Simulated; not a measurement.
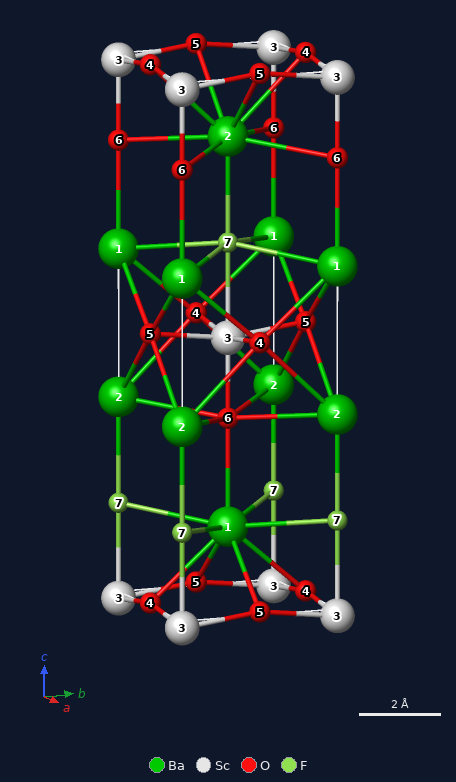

Fig. 1: The structure as given in the input (ball-and-stick view of the cell 2 times as large as that of the calculation, set on its symmetry axes, seen slightly off an axis; atoms are numbered from 1 in the order of the input). An atom can appear more than once, as a periodic image.

**Geometry relaxation, with input and output: Ba$_{2}$ScO$_{3}$F (part 1 of 3)**

System: Ba$_{2}$ScO$_{3}$F (I4mm, 7 atoms in the cell).
Method: DFT, PBE, plane waves, PAW, no spin polarisation.

The structure derives from a Materials Project entry. Figures and captions count atoms from 1; the log counts them from 0 in places.

The program's output:
```
basis.fft_grid_basis auto: the FFT boxes are laid along the combinations [[1, -1, 0], [0, 1, 0], [1, 0, 1]] of the cell's own vectors, 5.886, 7.415 and 4.162 Å long. The dense box has 40×50×30 points. Along the cell's own vectors, as sized, it would have 50×50×50, 2.08 times as many. Of the 8 symmetry operations that the crystal satisfies within crystal.symmetry.tolerance (time reversal apart; of a slab, those that keep its plane) the dense box along the cell's own vectors carries 8, and the one as laid loses 7 of those. basis.fft_grid_basis: typed keeps the cell's own vectors: state it where this run's energies or levels are differenced outside the engine with another run's, or held beside a run that keeps those vectors. Those combinations have planes normal to reciprocal vector 3, as the cell's own vectors have. Each planar average written beside output.write_density, output.write_potential has a row for each plane of the box: 30. The volumetric files lie along those combinations, not along the cell's own vectors: a cube or XSF file states them, and fields.json those of NumPy files.
Engine: dft, aarch64-unknown-linux-gnu
Pseudopotentials: kind: paw
Pseudopotential: Ba, paw, valence charge 10, recommended cutoff 420 eV (normal), Ba.paw
Pseudopotential: Sc, paw, valence charge 11, recommended cutoff 420 eV (normal), Sc.paw
Pseudopotential: O, paw, valence charge 6, recommended cutoff 420 eV (normal), O.paw
Pseudopotential: F, paw, valence charge 7, recommended cutoff 420 eV (normal), F.paw
Functional definition: PBE
  parameter kappa = 0.804
  parameter beta = 0.06672455060314922
  exchange = pbe_x(kappa = kappa, mu = beta*pi^2/3)
  correlation = pbe_c(beta = beta)
Crystal: 7 atoms, lattice volume = 117.891 Å³
Basis set: ecut = 420 eV, 2291 PW (Γ), FFT grids on a1−a2, a2, a1+a3, exchange–correlation on 80×100×60 points (8 copies of the dense FFT grid, shifted against one another)
Bands: 35, of which v1, the nominal top of the filled ones, is band 28 counted from 1 (27 counted from 0)
Symmetry: 8 space group operations
Space group: I4mm (ITA 107), of the structure as read, at distance tolerance 4.9e-5 Å
k-points: 59 of 512 (time reversal used)
Non-local potential: Ba, projectors of the file, l = 0: 3, l = 1: 2, l = 2: 2, l = 3: 2
Non-local potential: Sc, projectors of the file, l = 0: 3, l = 1: 2, l = 2: 3, l = 3: 1
Non-local potential: O, projectors of the file, l = 0: 2, l = 1: 2, l = 2: 1
Non-local potential: F, projectors of the file, l = 0: 2, l = 1: 2, l = 2: 1
PAW form: soft (Blöchl's): semilocal exchange-correlation on the pseudo side does not see the compensation charge
PAW one-centre angular grid: Ba, 194 points (default); XC on 64 Gauss nodes
PAW one-centre angular grid: Sc, 590 points (default); XC on 64 Gauss nodes
PAW one-centre angular grid: O, 110 points (default); XC on 64 Gauss nodes
PAW one-centre angular grid: F, 110 points (default); XC on 64 Gauss nodes
Initial density: superposition of atomic densities (neutral atoms: chi_scale 0, normalization atom), corrected by the library's trained network
Initial wavefunctions: pseudopotential atomic-orbital guess
Functional: x = pbe(κ = 0.804, μ = 0.2195149727645171), c = pbe(β = 0.06672455060314922)
SCF iter   1: F=—  HF=-16558.117885 eV  |F-HF|=—  |Δ(HF+E_count)|=         —  Δρ=1.39e-3  dr2=2.74e-3  ethr=1.77e-3  ⟨swp⟩=8.3  Hψ=10620  notcnv=0
preconditioner: auto → Resta (q_TF=auto, 2.410 Å⁻¹)  ε∞=4.3  [insulator: Δε(μ)=3.617 eV  Ē_g=12.578 eV  σ=0.020 eV  W_gap=1.00  n_scr=32 (ndim 8)  ℏωp=22.7 eV  f_vac=0.033  D(μ)=0.00/eV (n_scr^D=0)  ε∞_Penn≈4.3]
SCF iter   2: F=—  HF=-16558.118534 eV  |F-HF|=—  |Δ(HF+E_count)|=   6.49e-4  Δρ=9.98e-4  dr2=8.50e-4  ethr=4.90e-6  ⟨swp⟩=2.1  Hψ=4488  notcnv=0  defer=90
SCF iter   3: F=—  HF=-16558.118668 eV  |F-HF|=—  |Δ(HF+E_count)|=   1.34e-4  Δρ=4.20e-4  dr2=1.84e-4  ethr=1.52e-6  ⟨swp⟩=2.0  Hψ=3124  notcnv=0  defer=90
SCF iter   4: F=—  HF=-16558.118835 eV  |F-HF|=—  |Δ(HF+E_count)|=   1.67e-4  Δρ=2.10e-4  dr2=7.75e-5  ethr=3.29e-7  ⟨swp⟩=2.0  Hψ=3066  notcnv=0  defer=90
SCF iter   5: F=—  HF=-16558.119086 eV  |F-HF|=—  |Δ(HF+E_count)|=   2.51e-4  Δρ=1.11e-4  dr2=1.77e-5  ethr=1.38e-7  ⟨swp⟩=2.0  Hψ=3049  notcnv=0  defer=90
SCF iter   6: F=—  HF=-16558.119089 eV  |F-HF|=—  |Δ(HF+E_count)|=   3.06e-6  Δρ=4.58e-5  dr2=3.12e-6  ethr=3.16e-8  ⟨swp⟩=2.0  Hψ=3143  notcnv=0  defer=90
SCF iter   7: F=—  HF=-16558.119091 eV  |F-HF|=—  |Δ(HF+E_count)|=   2.08e-6  Δρ=2.84e-5  dr2=8.55e-7  ethr=5.56e-9  ⟨swp⟩=2.0  Hψ=3327  notcnv=0  defer=90
SCF iter   8: F=-16558.119091 eV  HF=-16558.119091 eV  |F-HF|=4.85e-8  |Δ(HF+E_count)|=   1.27e-7  Δρ=7.45e-6  dr2=5.59e-8  ethr=1.79e-10  ⟨swp⟩=7.1  Hψ=14774  notcnv=0
SCF 1 converged in 8 iterations: F = -16558.119091 eV  dr2 = 5.59e-8
  greatest PAW one-centre occupation: 0.998 electrons in one spin orbital (limit 2), on the Sc atom at site 2 (counted from 0), in its partial waves of l = 0
relax step   1: F+E_penalty+E_count = -16558.11909120 eV  Δ(F+E_penalty+E_count) = +0.000e0 eV  max|allowed force component| = 1.606e-1 eV/Å  Δτ_max = 0.0000 Å  P = +0.564 GPa  Ω = 117.891 Å³  (8 SCF iters, dr2 threshold 1.00e-7 eV, accepted)
Crystal: 7 atoms, lattice volume = 118.151 Å³
Basis set: ecut = 420 eV, 2299 PW (Γ), FFT grids on a1−a2, a2, a1+a3, exchange–correlation on 80×100×60 points (8 copies of the dense FFT grid, shifted against one another)
Initial density: handed on by an earlier stage of this run
Initial wavefunctions: those handed on with the density
iter 1 solved again at ethr=2.63e-4 eV; its pass at ethr=3.10e-3 eV (dr2=1.48e-1 eV) is discarded
SCF iter   1: F=—  HF=-16558.121821 eV  |F-HF|=—  |Δ(HF+E_count)|=         —  Δρ=8.23e-3  dr2=1.54e-1  ethr=2.63e-4  ⟨swp⟩=1.1  Hψ=11576  notcnv=0
preconditioner: auto → Resta (q_TF=auto, 2.409 Å⁻¹)  ε∞=4.3  [insulator: Δε(μ)=3.765 eV  Ē_g=12.561 eV  σ=0.020 eV  W_gap=1.00  n_scr=32 (ndim 8)  ℏωp=22.7 eV  f_vac=0.042  D(μ)=0.00/eV (n_scr^D=0)  ε∞_Penn≈4.3]
SCF iter   2: F=—  HF=-16558.087364 eV  |F-HF|=—  |Δ(HF+E_count)|=   3.45e-2  Δρ=4.15e-3  dr2=2.83e-2  ethr=2.63e-4  ⟨swp⟩=3.0  Hψ=3597  notcnv=0
SCF iter   3: F=—  HF=-16558.080303 eV  |F-HF|=—  |Δ(HF+E_count)|=   7.06e-3  Δρ=2.61e-3  dr2=1.11e-2  ethr=5.05e-5  ⟨swp⟩=3.0  Hψ=4147  notcnv=0  defer=63
SCF iter   4: F=—  HF=-16558.077972 eV  |F-HF|=—  |Δ(HF+E_count)|=   2.33e-3  Δρ=5.55e-4  dr2=3.91e-4  ethr=1.98e-5  ⟨swp⟩=2.9  Hψ=3467  notcnv=0  defer=92
SCF iter   5: F=—  HF=-16558.078067 eV  |F-HF|=—  |Δ(HF+E_count)|=   9.53e-5  Δρ=4.12e-4  dr2=1.66e-4  ethr=6.98e-7  ⟨swp⟩=2.0  Hψ=3609  notcnv=0  defer=92
SCF iter   6: F=—  HF=-16558.078035 eV  |F-HF|=—  |Δ(HF+E_count)|=   3.19e-5  Δρ=9.06e-5  dr2=7.04e-6  ethr=2.97e-7  ⟨swp⟩=2.0  Hψ=3216  notcnv=0  defer=92
SCF iter   7: F=—  HF=-16558.078040 eV  |F-HF|=—  |Δ(HF+E_count)|=   4.69e-6  Δρ=4.12e-5  dr2=1.52e-6  ethr=1.26e-8  ⟨swp⟩=2.0  Hψ=3373  notcnv=0  defer=92
SCF iter   8: F=-16558.078041 eV  HF=-16558.078041 eV  |F-HF|=8.93e-8  |Δ(HF+E_count)|=   6.20e-7  Δρ=1.79e-5  dr2=2.82e-7  ethr=1.25e-9  ⟨swp⟩=9.8  Hψ=15657  notcnv=0
SCF 2 converged in 8 iterations: F = -16558.078041 eV  dr2 = 2.82e-7
  Residual-converged pass: ⟨swp⟩=1.0  Hψ=2301  notcnv=0  max |occ|·‖R‖ = 7.1e-9 eV (tolerance 1.0e-8 eV)  dr2=2.82e-7  dr2_onsite=1.64e-8  max |Δocc| = 0.0e0
relax step   2: F+E_penalty+E_count = -16558.07804085 eV  Δ(F+E_penalty+E_count) = +4.105e-2 eV  max|allowed force component| = 7.660e-1 eV/Å  Δτ_max = 0.0705 Å  P = +0.919 GPa  Ω = 118.151 Å³  energy of the carried Pulay correction = -6.586e-4 eV  (8 SCF iters, dr2 threshold 7.00e-7 eV, rejected (line search))
Crystal: 7 atoms, lattice volume = 118.191 Å³
iter 1 solved again at ethr=1.62e-4 eV; its pass at ethr=3.10e-3 eV (dr2=9.07e-2 eV) is discarded
SCF iter   1: F=—  HF=-16558.148686 eV  |F-HF|=—  |Δ(HF+E_count)|=         —  Δρ=5.95e-3  dr2=9.10e-2  ethr=1.62e-4  ⟨swp⟩=1.3  Hψ=10536  notcnv=0
preconditioner: auto → Resta (q_TF=auto, 2.409 Å⁻¹)  ε∞=4.3  [insulator: Δε(μ)=3.463 eV  Ē_g=12.549 eV  σ=0.020 eV  W_gap=1.00  n_scr=32 (ndim 8)  ℏωp=22.7 eV  f_vac=0.034  D(μ)=0.00/eV (n_scr^D=0)  ε∞_Penn≈4.3]
SCF iter   2: F=—  HF=-16558.128476 eV  |F-HF|=—  |Δ(HF+E_count)|=   2.02e-2  Δρ=2.95e-3  dr2=1.73e-2  ethr=1.62e-4  ⟨swp⟩=3.6  Hψ=3836  notcnv=0
SCF iter   3: F=—  HF=-16558.124177 eV  |F-HF|=—  |Δ(HF+E_count)|=   4.30e-3  Δρ=1.91e-3  dr2=5.99e-3  ethr=3.10e-5  ⟨swp⟩=3.0  Hψ=4045  notcnv=0  defer=11
SCF iter   4: F=—  HF=-16558.122900 eV  |F-HF|=—  |Δ(HF+E_count)|=   1.28e-3  Δρ=4.23e-4  dr2=2.27e-4  ethr=1.07e-5  ⟨swp⟩=2.4  Hψ=3206  notcnv=0  defer=23
SCF iter   5: F=—  HF=-16558.122880 eV  |F-HF|=—  |Δ(HF+E_count)|=   1.98e-5  Δρ=3.56e-4  dr2=1.31e-4  ethr=4.05e-7  ⟨swp⟩=2.0  Hψ=3655  notcnv=0  defer=23
SCF iter   6: F=—  HF=-16558.122854 eV  |F-HF|=—  |Δ(HF+E_count)|=   2.59e-5  Δρ=6.66e-5  dr2=4.17e-6  ethr=2.34e-7  ⟨swp⟩=2.0  Hψ=3293  notcnv=0  defer=23
SCF iter   7: F=—  HF=-16558.123077 eV  |F-HF|=—  |Δ(HF+E_count)|=   2.22e-4  Δρ=1.94e-5  dr2=3.21e-7  ethr=7.45e-9  ⟨swp⟩=2.0  Hψ=3627  notcnv=0  defer=23
SCF iter   8: F=—  HF=-16558.123077 eV  |F-HF|=—  |Δ(HF+E_count)|=   4.99e-7  Δρ=1.16e-5  dr2=1.07e-7  ethr=5.73e-10  ⟨swp⟩=2.0  Hψ=3336  notcnv=0  defer=23
SCF iter   9: F=—  HF=-16558.123077 eV  |F-HF|=—  |Δ(HF+E_count)|=   1.79e-8  Δρ=3.63e-6  dr2=1.14e-8  ethr=1.92e-10  ⟨swp⟩=2.0  Hψ=3082  notcnv=0  defer=23
SCF iter  10: F=—  HF=-16558.123077 eV  |F-HF|=—  |Δ(HF+E_count)|=   2.31e-8  Δρ=7.96e-7  dr2=1.01e-9  ethr=2.03e-11  ⟨swp⟩=2.0  Hψ=3443  notcnv=0  defer=23
SCF iter  11: F=-16558.123077 eV  HF=-16558.123077 eV  |F-HF|=6.91e-11  |Δ(HF+E_count)|=   3.34e-9  Δρ=1.78e-7  dr2=4.07e-11  ethr=1.00e-12  ⟨swp⟩=5.8  Hψ=11779  notcnv=0
SCF 3 converged in 11 iterations: F = -16558.123077 eV  dr2 = 4.07e-11
relax step   3: F+E_penalty+E_count = -16558.12307735 eV  Δ(F+E_penalty+E_count) = -3.986e-3 eV  max|allowed force component| = 1.924e-1 eV/Å  Δτ_max = 0.0196 Å  P = +0.377 GPa  Ω = 118.191 Å³  energy of the carried Pulay correction = -7.603e-4 eV  (11 SCF iters, accepted)
Crystal: 7 atoms, lattice volume = 118.501 Å³
Basis set: ecut = 420 eV, 2307 PW (Γ), FFT grids on a1−a2, a2, a1+a3, exchange–correlation on 80×100×60 points (8 copies of the dense FFT grid, shifted against one another)
iter 1 solved again at ethr=9.57e-7 eV; its pass at ethr=3.10e-3 eV (dr2=5.36e-4 eV) is discarded
SCF iter   1: F=—  HF=-16558.124055 eV  |F-HF|=—  |Δ(HF+E_count)|=         —  Δρ=8.04e-4  dr2=5.60e-4  ethr=9.57e-7  ⟨swp⟩=2.3  Hψ=10194  notcnv=0
preconditioner: auto → Resta (q_TF=auto, 2.408 Å⁻¹)  ε∞=4.2  [insulator: Δε(μ)=3.718 eV  Ē_g=12.554 eV  σ=0.020 eV  W_gap=1.00  n_scr=32 (ndim 8)  ℏωp=22.6 eV  f_vac=0.036  D(μ)=0.00/eV (n_scr^D=0)  ε∞_Penn≈4.2]
SCF iter   2: F=—  HF=-16558.124123 eV  |F-HF|=—  |Δ(HF+E_count)|=   6.81e-5  Δρ=3.84e-4  dr2=1.27e-4  ethr=9.57e-7  ⟨swp⟩=2.0  Hψ=2773  notcnv=0
SCF iter   3: F=—  HF=-16558.124095 eV  |F-HF|=—  |Δ(HF+E_count)|=   2.81e-5  Δρ=1.75e-4  dr2=3.69e-5  ethr=2.27e-7  ⟨swp⟩=2.0  Hψ=2768  notcnv=0
SCF iter   4: F=—  HF=-16558.124086 eV  |F-HF|=—  |Δ(HF+E_count)|=   8.21e-6  Δρ=4.46e-5  dr2=4.48e-6  ethr=6.58e-8  ⟨swp⟩=2.0  Hψ=2818  notcnv=0
SCF iter   5: F=—  HF=-16558.124086 eV  |F-HF|=—  |Δ(HF+E_count)|=   3.47e-7  Δρ=4.23e-5  dr2=1.60e-6  ethr=8.00e-9  ⟨swp⟩=2.0  Hψ=3061  notcnv=0
SCF iter   6: F=-16558.124086 eV  HF=-16558.124086 eV  |F-HF|=1.82e-8  |Δ(HF+E_count)|=   2.42e-7  Δρ=1.04e-5  dr2=9.56e-8  ethr=1.25e-9  ⟨swp⟩=9.1  Hψ=14818  notcnv=0
SCF 4 converged in 6 iterations: F = -16558.124086 eV  dr2 = 9.56e-8
  Residual-converged pass: ⟨swp⟩=1.1  Hψ=2306  notcnv=0  max |occ|·‖R‖ = 7.1e-9 eV (tolerance 1.0e-8 eV)  dr2=9.56e-8  dr2_onsite=5.69e-9  max |Δocc| = 0.0e0
relax step   4: F+E_penalty+E_count = -16558.12408585 eV  Δ(F+E_penalty+E_count) = -1.009e-3 eV  max|allowed force component| = 6.682e-2 eV/Å  Δτ_max = 0.0092 Å  P = +0.135 GPa  Ω = 118.501 Å³  energy of the carried Pulay correction = -1.544e-3 eV  (6 SCF iters, dr2 threshold 7.00e-7 eV, accepted)
Crystal: 7 atoms, lattice volume = 118.694 Å³
iter 1 solved again at ethr=3.48e-6 eV; its pass at ethr=3.10e-3 eV (dr2=1.95e-3 eV) is discarded
SCF iter   1: F=—  HF=-16558.124767 eV  |F-HF|=—  |Δ(HF+E_count)|=         —  Δρ=1.74e-3  dr2=2.00e-3  ethr=3.48e-6  ⟨swp⟩=2.7  Hψ=10082  notcnv=0
preconditioner: auto → Resta (q_TF=auto, 2.407 Å⁻¹)  ε∞=4.2  [insulator: Δε(μ)=3.695 eV  Ē_g=12.547 eV  σ=0.020 eV  W_gap=1.00  n_scr=32 (ndim 8)  ℏωp=22.6 eV  f_vac=0.036  D(μ)=0.00/eV (n_scr^D=0)  ε∞_Penn≈4.2]
SCF iter   2: F=—  HF=-16558.124154 eV  |F-HF|=—  |Δ(HF+E_count)|=   6.12e-4  Δρ=8.02e-4  dr2=4.29e-4  ethr=3.48e-6  ⟨swp⟩=2.0  Hψ=2863  notcnv=0
SCF iter   3: F=—  HF=-16558.124034 eV  |F-HF|=—  |Δ(HF+E_count)|=   1.20e-4  Δρ=3.05e-4  dr2=8.71e-5  ethr=7.66e-7  ⟨swp⟩=2.0  Hψ=3363  notcnv=0
SCF iter   4: F=—  HF=-16558.124213 eV  |F-HF|=—  |Δ(HF+E_count)|=   1.79e-4  Δρ=8.85e-5  dr2=4.40e-6  ethr=1.56e-7  ⟨swp⟩=2.0  Hψ=3318  notcnv=0
SCF iter   5: F=—  HF=-16558.124214 eV  |F-HF|=—  |Δ(HF+E_count)|=   5.68e-7  Δρ=3.15e-5  dr2=1.05e-6  ethr=7.86e-9  ⟨swp⟩=2.0  Hψ=3640  notcnv=0
SCF iter   6: F=-16558.124213 eV  HF=-16558.124213 eV  |F-HF|=2.81e-8  |Δ(HF+E_count)|=   1.14e-7  Δρ=1.18e-5  dr2=1.58e-7  ethr=4.98e-10  ⟨swp⟩=8.6  Hψ=14070  notcnv=0
SCF 5 converged in 6 iterations: F = -16558.124213 eV  dr2 = 1.58e-7
  Residual-converged pass: ⟨swp⟩=1.0  Hψ=2301  notcnv=0  max |occ|·‖R‖ = 7.0e-9 eV (tolerance 1.0e-8 eV)  dr2=1.58e-7  dr2_onsite=7.94e-9  max |Δocc| = 0.0e0
relax step   5: F+E_penalty+E_count = -16558.12421339 eV  Δ(F+E_penalty+E_count) = -1.275e-4 eV  max|allowed force component| = 4.655e-2 eV/Å  Δτ_max = 0.0171 Å  P = -0.009 GPa  Ω = 118.694 Å³  energy of the carried Pulay correction = -2.029e-3 eV  (6 SCF iters, dr2 threshold 2.79e-7 eV, accepted)
Crystal: 7 atoms, lattice volume = 118.932 Å³
iter 1 solved again at ethr=5.53e-7 eV; its pass at ethr=3.10e-3 eV (dr2=3.10e-4 eV) is discarded
SCF iter   1: F=—  HF=-16558.124064 eV  |F-HF|=—  |Δ(HF+E_count)|=         —  Δρ=4.90e-4  dr2=3.50e-4  ethr=5.53e-7  ⟨swp⟩=2.3  Hψ=11200  notcnv=0
preconditioner: auto → Resta (q_TF=auto, 2.406 Å⁻¹)  ε∞=4.2  [insulator: Δε(μ)=3.704 eV  Ē_g=12.546 eV  σ=0.020 eV  W_gap=1.00  n_scr=32 (ndim 8)  ℏωp=22.6 eV  f_vac=0.037  D(μ)=0.00/eV (n_scr^D=0)  ε∞_Penn≈4.2]
SCF iter   2: F=—  HF=-16558.124005 eV  |F-HF|=—  |Δ(HF+E_count)|=   5.81e-5  Δρ=2.70e-4  dr2=8.51e-5  ethr=5.53e-7  ⟨swp⟩=2.0  Hψ=2710  notcnv=0
SCF iter   3: F=—  HF=-16558.124203 eV  |F-HF|=—  |Δ(HF+E_count)|=   1.98e-4  Δρ=1.67e-4  dr2=3.64e-5  ethr=1.52e-7  ⟨swp⟩=2.0  Hψ=3387  notcnv=0
SCF iter   4: F=—  HF=-16558.124198 eV  |F-HF|=—  |Δ(HF+E_count)|=   5.37e-6  Δρ=3.90e-5  dr2=1.95e-6  ethr=6.50e-8  ⟨swp⟩=2.0  Hψ=3174  notcnv=0
SCF iter   5: F=—  HF=-16558.124198 eV  |F-HF|=—  |Δ(HF+E_count)|=   3.90e-7  Δρ=2.26e-5  dr2=4.72e-7  ethr=3.48e-9  ⟨swp⟩=2.0  Hψ=3474  notcnv=0
SCF iter   6: F=-16558.124199 eV  HF=-16558.124198 eV  |F-HF|=3.21e-8  |Δ(HF+E_count)|=   9.57e-8  Δρ=6.18e-6  dr2=3.57e-8  ethr=3.72e-10  ⟨swp⟩=8.6  Hψ=13789  notcnv=0
SCF 6 converged in 6 iterations: F = -16558.124199 eV  dr2 = 3.57e-8
relax step   6: F+E_penalty+E_count = -16558.12419850 eV  Δ(F+E_penalty+E_count) = +1.489e-5 eV  max|allowed force component| = 1.885e-2 eV/Å  Δτ_max = 0.0063 Å  P = -0.107 GPa  Ω = 118.932 Å³  energy of the carried Pulay correction = -2.631e-3 eV  (6 SCF iters, dr2 threshold 2.08e-7 eV, accepted)
Crystal: 7 atoms, lattice volume = 118.779 Å³
iter 1 solved again at ethr=1.44e-7 eV; its pass at ethr=3.10e-3 eV (dr2=8.07e-5 eV) is discarded
```

Cost: the PBE relaxation behind this (7 atoms in its input) took 84 s of wall time on 4 threads of Arm Neoverse V2, with a peak memory of 0.59 GiB. Command: `dft run input.yaml --threads 4 --pin off --max-ram 5529MiB --backend cpu --events-out ev --progress --plain --runs-dir out`. The host was shared with other jobs. The program was a development build.
